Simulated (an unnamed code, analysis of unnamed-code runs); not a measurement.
# Formation energy and levels of the substitutional impurity Be_B in BP (F-43m)

Charge states of Be_B in BP (F-43m), set against the band edges. Model: a cell of 64 host atoms with 1 B taken out and 1 Be put in.

Program: the unnamed code. Level of theory: place-levels on r2SCAN runs: charge-transition levels and formation energies with image-charge correction and potential alignment at the atomic sites. Results are calculated unless marked as measured.

## 1. The structure

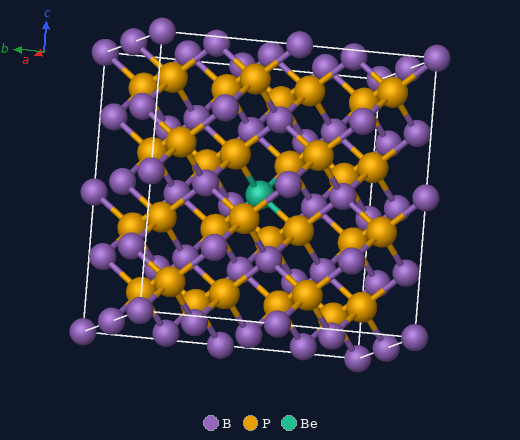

The starting structure, seen from a free direction (boron purple, phosphorus orange, beryllium teal). Bonds to atoms that aren't drawn are left out. Some periodic images of atoms are drawn too.

The cell holds 64 atoms: 31 B, 32 P and 1 Be. Its edges and angles: a = 9.073 Å, b = 9.073 Å, c = 9.073 Å, α = 90.0°, β = 90.0°, γ = 90.0°. It derives from BP (space group F-43m). Nearest the centre at fractional (0.500, 0.500, 0.500): Be57 at 0.00 Å, P8 at 1.96 Å, P46 at 1.96 Å, P31 at 1.96 Å, P53 at 1.96 Å, B58 at 3.21 Å, B60 at 3.21 Å, B59 at 3.21 Å.

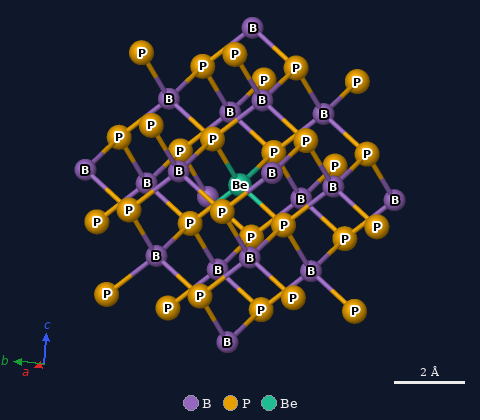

The atoms within 5 Å of the centre.

Screening for the image-charge correction: ε∞ = 9.30, ε0 = 9.45, computed on the host (DFPT, PBEsol, on the LDA cell), and a cell off the functional's own equilibrium shifts the ionic part.

The cell's shortest repeat is 9.1 Å.

## 2. Charge states

Levels follow from differences of total energies between charge states, each relaxed by itself.

Each atom starts 0.05 Å or so off its site in a random direction: a symmetric start keeps its symmetry, and would miss off-centre moves and Jahn–Teller distortions. Forces are taken at the zone centre alone. The cell holds 1 electron more than the neutral one, with a uniform background that keeps it neutral on the whole.

The sampling was tested on the host first: at the k-points planned (1x1x1 Gamma-centred) its energy lies 0.108 eV an atom from the dense-mesh value, so the final energies take a denser sampling.

One of the inputs; charge, spin and start change from state to state.

Input file qm1.relax_smeared/input.yaml:

```yaml
crystal:
  lattice:
    - [9.07280782, 0.0, 0.0]
    - [0.0, 0.0, -9.07280782]
    - [0.0, 9.07280782, 0.0]
  atoms:
    - { symbol: B, position: [0.0, 0.0, 0.0] }
    - { symbol: B, position: [0.0, 0.25, 0.25] }
[... 5 atom lines left out ...]
    - { symbol: P, position: [0.375, 0.375, 0.375] }
[... 3 atom lines left out ...]
    - { symbol: B, position: [0.25, 0.25, 0.5] }
[... 6 atom lines left out ...]
    - { symbol: B, position: [0.25, 0.5, 0.25] }
[... 7 atom lines left out ...]
    - { symbol: B, position: [0.25, 0.5, 0.75] }
    - { symbol: B, position: [0.25, 0.75, 0.5] }
[... 2 atom lines left out ...]
    - { symbol: P, position: [0.375, 0.625, 0.625] }
[... 2 atom lines left out ...]
    - { symbol: B, position: [0.5, 0.25, 0.25] }
[... 3 atom lines left out ...]
    - { symbol: P, position: [0.625, 0.375, 0.125] }
[... 1 atom line left out ...]
    - { symbol: P, position: [0.875, 0.375, 0.375] }
[... 1 atom line left out ...]
    - { symbol: B, position: [0.5, 0.25, 0.75] }
[... 1 atom line left out ...]
    - { symbol: B, position: [0.75, 0.25, 0.5] }
[... 1 atom line left out ...]
    - { symbol: P, position: [0.625, 0.375, 0.625] }
[... 3 atom lines left out ...]
    - { symbol: B, position: [0.5, 0.75, 0.25] }
    - { symbol: B, position: [0.75, 0.5, 0.25] }
[... 1 atom line left out ...]
    - { symbol: P, position: [0.625, 0.625, 0.375] }
[... 3 atom lines left out ...]
    - { symbol: Be, position: [0.5, 0.5, 0.5] }
    - { symbol: B, position: [0.5, 0.75, 0.75] }
    - { symbol: B, position: [0.75, 0.5, 0.75] }
    - { symbol: B, position: [0.75, 0.75, 0.5] }
[... 2 atom lines left out ...]
    - { symbol: P, position: [0.875, 0.625, 0.625] }
    - { symbol: P, position: [0.875, 0.875, 0.875] }
  host:
    repeats: [2, 2, 2]
    atoms:
      - { symbol: B, position: [0.0, 0.0, 0.0] }
      - { symbol: B, position: [0.0, 0.5, 0.5] }
      # ... 6 more atoms of the perfect host
total_charge: -1
basis:
  ecutwfc: 500
  xc_grid: 2
hamiltonian:
  xc: r2scan
kpoints:
  mp_grid: { grid: [1, 1, 1] }
scf:
  occupations: { method: fermi_dirac, width: 0.01 }
  max_iter: 80
output:
  forces: true
  charged_corrections:
    epsilon: 9.3
    static_epsilon: 9.45
    defect_position: [0.5, 0.5, 0.5]
relax:
  f_tol: 0.01
  max_steps: 80
  random_displacement: { amplitude: 0.05, seed: 5043 }
checkpoint:
  write: "../qm1.relax_smeared.run"
  compress: false
  write_wavefunctions: true
  write_every: 100000
```

Run with:

```sh
> dft run input.yaml --threads 4 --pin off --max-ram 7536MiB --backend cpu --events-out ev --progress --plain --runs-dir out
```

Defect states can disperse in a cell of this size, so the energy is taken again at a 2×2×2 shifted mesh, on the relaxed structure.

The run of this state that the levels use, under r2SCAN:

Input file qm1.point/input.yaml:

```yaml
crystal:
  checkpoint: "../qm1.relax_smeared.run"
  host: checkpoint
total_charge: -1
basis:
  ecutwfc: 500
  xc_grid: 2
hamiltonian:
  xc: r2scan
kpoints:
  mp_grid: { grid: [2, 2, 2], shift: [0.5, 0.5, 0.5] }
scf:
  occupations: { method: fermi_dirac, width: 0.01 }
  max_iter: 80
output:
  forces: true
  eigenvalues: true
  charged_corrections:
    epsilon: 9.3
    static_epsilon: 9.45
    defect_position: [0.5, 0.5, 0.5]
  eigenstates: { localisation: true }
  populations: true
  band_densities: [{ bands: [v1, v1] }, { bands: [c1, c1] }]
  write_density: true
  write_potential: true
  volumetric_format: npy
checkpoint:
  read: "../qm1.relax_smeared.run"
  write: "../qm1.point.run"
  compress: false
  write_wavefunctions: false
  write_every: 100000
```

Relaxations under r2SCAN at the zone centre alone; times on 4 threads of Arm Neoverse V2, shared host:

```tsv
charge	moment (μB)	occupations	outcome	steps	largest displacement against the far atoms (Å)	time
0	1	fermi-dirac	converged	7	0.09	1.8 min
−1	0	fermi-dirac	converged	5	0.08	29 s
```

Single points under r2SCAN at a 2×2×2 shifted mesh; times on 4 threads of Arm Neoverse V2, shared host:

```tsv
charge	moment (μB)	occupations	outcome	time
0	1	fermi-dirac	converged	2.6 min
−1	0	fermi-dirac	converged	29 s
```

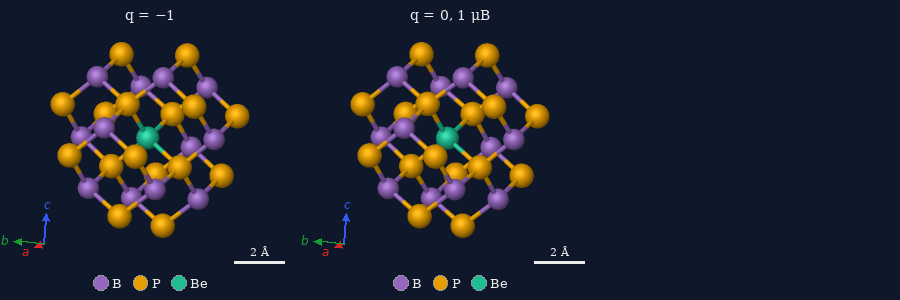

The structures near the centre after relaxation with r2SCAN, by charge.

Distances (Å) from Be57 to the nearest atoms after relaxation with r2SCAN:

```tsv
charge	moment (μB)	1.	2.	3.	4.	5.	6.
−1	0	P 2.04	P 2.04	P 2.04	P 2.04	B 3.23	B 3.23
0	1	P 2.03	P 2.03	P 2.03	P 2.08	B 3.22	B 3.22
```

## 3. Placing the levels, r2SCAN

A charged cell interacts with its images and the background, and its potential has another zero than the host's. place-levels removes the first by a point-charge model, screened by the static dielectric constant since the ions have relaxed around the charge, and the second by comparing potentials at atoms far from the defect.

The host is a run of the defect-free crystal in the same cutoffs, grids and k-points, so that basis and sampling errors cancel in part in the differences. The host is run in a cell of 8 atoms on a matching mesh. Its band edges are searched through the zone by a band path, so the gap is smaller than, or equal to, that on the mesh. Chemical potentials are energies per atom of B (alpha-rhombohedral (B12)) and Be (hcp), run with the same functional and cutoff.

Input file levels.point.yaml:

```yaml
host:
  run: host.point.run
states: [q0_M1.point.run, qm1.point.run]
geometry_from:
  q0_M1.point.run: q0_M1.relax_smeared.run
  qm1.point.run: qm1.relax_smeared.run
chemical_potentials:
  B:
    energy: -156.553983
    dataset: "<sha256 of the dataset>"
  Be:
    energy: -93.339207
    dataset: <sha256 of the dataset>
epsilon: 9.3
static_epsilon: 9.45
vertical:
  - { from: qm1.point.run, to: qm1.point_neutral.run }
```

Run with:

```sh
> dft place-levels levels.point.yaml -- --threads 4 --pin off --max-ram 7536MiB
```

Numbers of over 12 decimals in the logs are rounded to 6 here.

What it wrote:

```text
[... repeated set-up lines and file paths are left out, and long positions are rounded to six places ...]
(0/-1) 0.073 eV beneath the valence edge (-0.088 eV without the band-filling correction), in the valence band
formation energy of charge 0: +1.653 eV with the Fermi level at the valence edge
formation energy of charge -1: +1.580 eV with the Fermi level at the valence edge
vertical -1 to 0: no energy, since no alignment is typed
  the change from vertical[0].from (qm1.point.run) to vertical[0].to (qm1.point_neutral.run): by its potential at epsilon 9.3 it stands at 0.500 0.500 0.500, with an rms radius of about 5.2 Å (3.0 3.0 3.0 Å across the planes of the cell's vectors); [...]
  edges by r2scan, gap 1.410 eV; the host is sampled to repeats of 25.66 Å
  the defect's cells are sampled to repeats of 25.66 Å, like sampling
  charge 0: +0.000 eV for its dipole among its images, +0.000 omitted
  states[0] (q0_M1.point.run): levels filled in part (TS 0.006 eV): its energy is of no whole electron's
  charge -1: -29259.9327 eV with its correction of +0.233 eV, at epsilon 9.45, aligned at sites: +0.0052 eV, mean over 35 atomic sites at or beyond 4.54 Å from the defect at [0.5000, 0.5000, 0.5000], with +0.000000 for the charge's moments and without [...]
  of states[0] (q0_M1.point.run): a band-filling correction moves a carrier to the host's band edge, which changes its energy by -0.014 eV; [...]
  of states[1] (qm1.point.run): how wide its charge is, is not read beside other atoms or cores, and a band state would take no correction. [...]
  of vertical[0].from (qm1.point.run): it parts from the run at its places by a charge that spreads by about 3 Å along one vector (1.6 Å or more is wide), by its potential at epsilon 9.3, taken for that of held ions (one typed too small widens it), where the [...]
  vertical[0].to (qm1.point_neutral.run): levels filled in part (TS 0.014 eV): its energy is of no whole electron's
  of vertical[0].to (qm1.point_neutral.run): stability_check_not_made
```

It took 0.17 s on 4 threads of Arm Neoverse V2, shared host.

Levels between the charges placed, in eV above the valence top:

```tsv
	gap (eV)	(0/−1)
r2SCAN	1.41	-0.07
```

Corrections by state:

```tsv
charge	moment (μB)	image terms and alignment (eV)	band filling (eV)	ε used	over the lowest of its charge, as the program ranks them, band filling apart (eV)
0	1.0	0.000	-0.014	-	0.000
−1	0.0	0.233	-	9.45	0.000
```

The charged structures listed were also run neutral, and place-levels reads from each pair, by the potential or the spins, how wide the charge is by which they differ; that can be the carrier of either run.

```tsv
charge	rms radius (Å)	spread where it is widest against the cell (Å)	wide from (Å)	reading
−1	5.2	2.99	1.57	wide
```

The neutral runs of these pairs need not share the spin of the lowest neutral state, and very wide values only mean spread over the cell.

From the program's caveats on the states, each cut to its opening words:

- charge 0 (1 μB): a band-filling correction moves a carrier to the host's band edge, which changes its energy by -0.014 eV
- charge 0 (1 μB): its sublattices stand up to 0.0050 Å off the host's, which by the two runs' forces adds about +0.02 eV to its energy against the host's, and moves the band [...]
- charge 0 (1 μB): its moments are held at its close (magnetization.spin_locking), by a field of 0.033 eV a Bohr magneton, and its energy and levels are of the state that this [...]
- charge 0 (1 μB): flagged: stability check not made
- charge −1: how wide its charge is, is not read beside other atoms or cores, and a band state would take no correction
- charge −1: its alignment with the host at atomic sites is doubtful: the mean over the far sites moves by -0.0545 eV from their farther parts to their nearer, more than [...]

The host's formation energy from the elements is -0.484 eV per atom; it sets how far the chemical potentials can move.

Limit set by the element alone; other compounds of these elements are not counted. Chemical potentials from the elements' reference states: B 0.00 eV, P -0.97 eV, Be 0.00 eV. Formation energy by charge state (B-rich; gap 1.41 eV):

```tsv
charge	at valence top (eV)	at conduction bottom (eV)	correction included (eV)
0	1.65	1.65	-0.01
−1	1.58	0.17	0.23
```

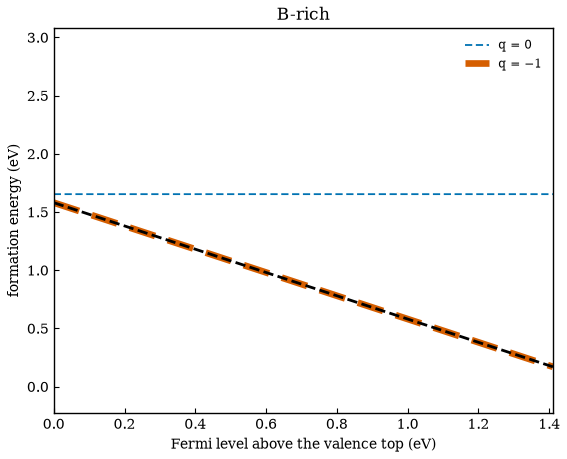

Formation energy against Fermi level; the thick line follows the lowest charge state.

Limit set by the element alone; other compounds of these elements are not counted. Chemical potentials from the elements' reference states: P 0.00 eV, B -0.97 eV, Be 0.00 eV. Formation energy by charge state (P-rich; gap 1.41 eV):

```tsv
charge	at valence top (eV)	at conduction bottom (eV)	correction included (eV)
0	0.68	0.68	-0.01
−1	0.61	-0.80	0.23
```

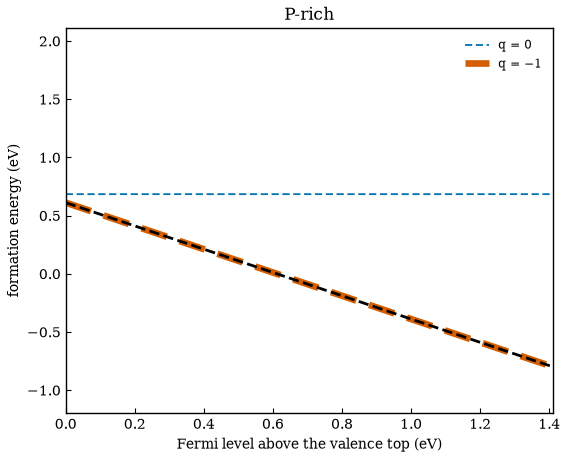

Formation energy against Fermi level; the thick line follows the lowest charge state.

Charge transition levels, in eV, zero at the valence-band top of the host:

```tsv
	conduction bottom	valence top
Be_B	1.41	0.00
```

```tsv
	level	energy (eV)
Be_B	(0/−1)	-0.07
```

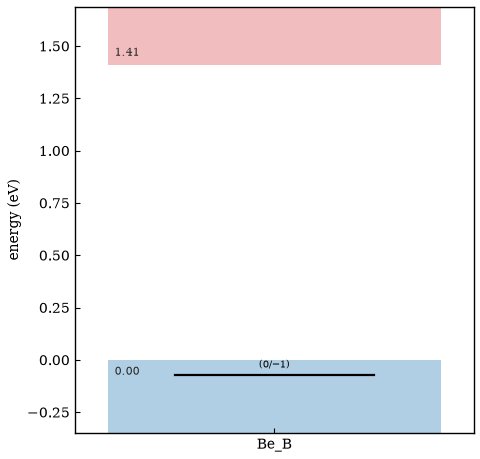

Charge transition levels. Shaded: valence and conduction bands.

## 4. What a wrong or other choice does

In this try the input is made faulty on purpose, to show what that does.

A choice is tested by changing it alone.

levels.try1.yaml is levels.point.yaml with these lines changed:

```diff
-epsilon: 9.3
-static_epsilon: 9.45
+epsilon: 1.0001
+static_epsilon: 1.0001
```

Run with:

```sh
> dft place-levels levels.try1.yaml -- --threads 4 --pin off --max-ram 7536MiB
```

What it wrote:

```text
(0/-1) 1.211 eV above the valence edge, 0.200 eV under the conduction edge
formation energy of charge 0: +1.668 eV with the Fermi level at the valence edge
formation energy of charge -1: +2.878 eV with the Fermi level at the valence edge
vertical -1 to 0: no energy, since no alignment is typed
  edges by r2scan, gap 1.410 eV; the host is sampled to repeats of 25.66 Å
[... the lines on each state left out ...]
```

It took 0.17 s on 4 threads of Arm Neoverse V2, shared host.

The change: no screening of the image charge.

Levels in eV above the valence top; the changed ones are not the defect's:

```tsv
	gap (eV)	(0/−1)
changed	1.41	1.21
as set up	1.41	-0.07
```

The largest shift is 1.28 eV, band-filling terms included.

## 5. Results

| Property | Result |
| --- | --- |
| gap of the host | 1.41 eV (r2SCAN) |
| level (0/minus 1) | 0.07 eV below the valence top (-0.09 eV above the valence top without the band-filling term) |
| lowest of the charges placed, just above the valence top (0.02 eV) | −1 |
| lowest of the charges placed, just below the conduction bottom (0.02 eV) | −1 |
| lowest formation energy at mid-gap of the charges run, B-rich | 0.88 eV |
| lowest formation energy at mid-gap of the charges run, P-rich | -0.09 eV |

In words: Of the charges placed (−1 and 0), −1 is the lowest from 0.02 eV above the valence top to 0.02 eV below the conduction bottom, a gap of 1.41 eV. Charges above 0 and below −1 were not placed, so these runs say nothing of levels that involve them. States placed: 0 at 1 μB; −1 at 0 μB. Other spin states or structures, where not listed, weren't placed. The program finds carriers beyond a band edge of the host and adds a band-filling term at charge 0 (-0.01 eV); steps to such a charge show no bound level, and a defect level inside a band would be read the same way. Be is taken at its element; compounds, which aren't counted here, bound the chemical potentials and would shift these formation energies. The program doubts the alignment of potentials for at least one state, a sign that the cell is small. Limits: r2SCAN makes the gap too small and tends to spread out bound carriers; force components of up to 0.15 eV/Å remain in a run at the final settings.

[Logs are printed without paths, hosts, clocks, repeated set-up lines and the standing remarks that a program may print on its own settings, such as how far it seeks lower states.]

[Hosts, paths, dates, database ids (printed as entryN), source tags and the programs' standing remarks are cut or masked in the printed files.]

[Where a table of states has a column of steps, it counts the stored structures, which are thinned; the runs took as many ionic steps or more.]

[A defect's name tells the site on which it was built; relaxed atoms can leave that site.]

[For some hosts the program warned that the k-mesh of the response run may be too coarse for force constants and the static dielectric constant; such warnings are not shown here.]
